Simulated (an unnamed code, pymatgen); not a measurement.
# Which functional gets the lattice constants of LuVO₄ right?

LuVO₄, tetragonal, space group I4₁/amd (No. 141), with a = 7.023 Å and c = 6.231 Å, as measured (doi:10.2138/am.2009.2899). The cell and the atoms were relaxed at zero pressure with five functionals in the unnamed code.

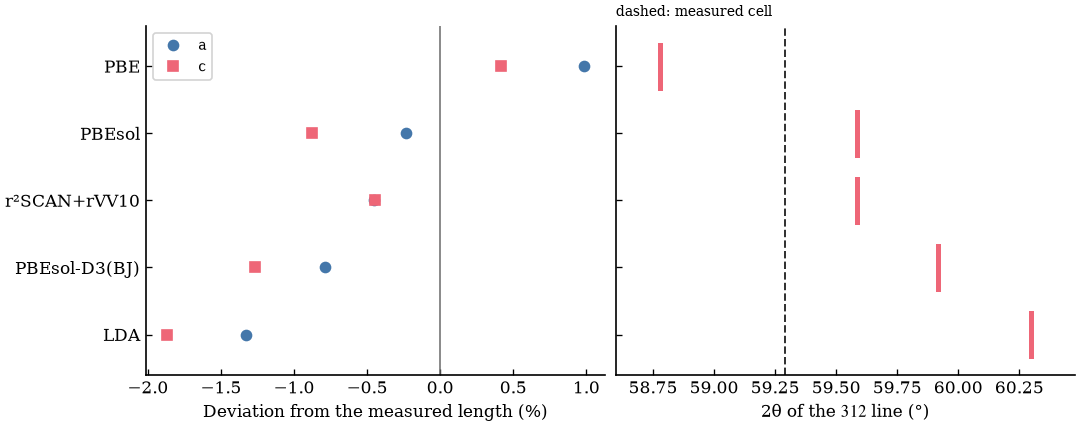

r²SCAN+rVV10 and PBEsol come closest to the measured volume (−1.3 % and −1.3 %); LDA gives the smallest cell (−4.5 %) and PBE the largest (+2.4 %). LDA, PBEsol and PBE follow in their usual order: LDA binds most strongly, PBE least. The dispersion correction in PBEsol-D3(BJ) makes the cell's volume 1.5 % smaller than with PBEsol alone. In a powder pattern that matters: with Co Kα₁ radiation (1.7890 Å) the (312) line stands at 59.29° for the measured cell and between 58.78° and 60.30° for the computed ones. The computed cells leave out thermal expansion and zero-point motion, which usually make a real cell slightly larger; it was measured at 298.15 K.

| functional | a (Å) | c (Å) | volume (%) |
| --- | --- | --- | --- |
| measured | 7.023 | 6.231 |  |
| LDA | 6.930 | 6.114 | −4.5 |
| PBEsol-D3(BJ) | 6.968 | 6.151 | −2.8 |
| r²SCAN+rVV10 | 6.991 | 6.203 | −1.3 |
| PBEsol | 7.007 | 6.176 | −1.3 |
| PBE | 7.092 | 6.256 | +2.4 |

Wall times of the underlying runs (LuVO4), all on 4 threads of Arm Neoverse V1, shared host:

| program | run | level | atoms | k-mesh | cutoff | wall time |
| --- | --- | --- | --- | --- | --- | --- |
| pymatgen | X-ray powder pattern | – | – | – | – | 1.8 s |
| unnamed code | cell relaxation | PBEsol, spin-polarised | 12 | 6×6×6 | 420 eV | 2.7 min |
| unnamed code | cell relaxation | PBEsol-D3(BJ), spin-polarised | 12 | 6×6×6 | 420 eV | 2.7 min |
| unnamed code | cell relaxation | r2SCAN+rVV10, spin-polarised | 12 | 6×6×6 | 500 eV | 4 min |
| unnamed code | cell relaxation | LDA, spin-polarised | 12 | 6×6×6 | 420 eV | 2.7 min |
| unnamed code | cell relaxation | PBE, spin-polarised | 12 | 6×6×6 | 420 eV | 2.7 min |
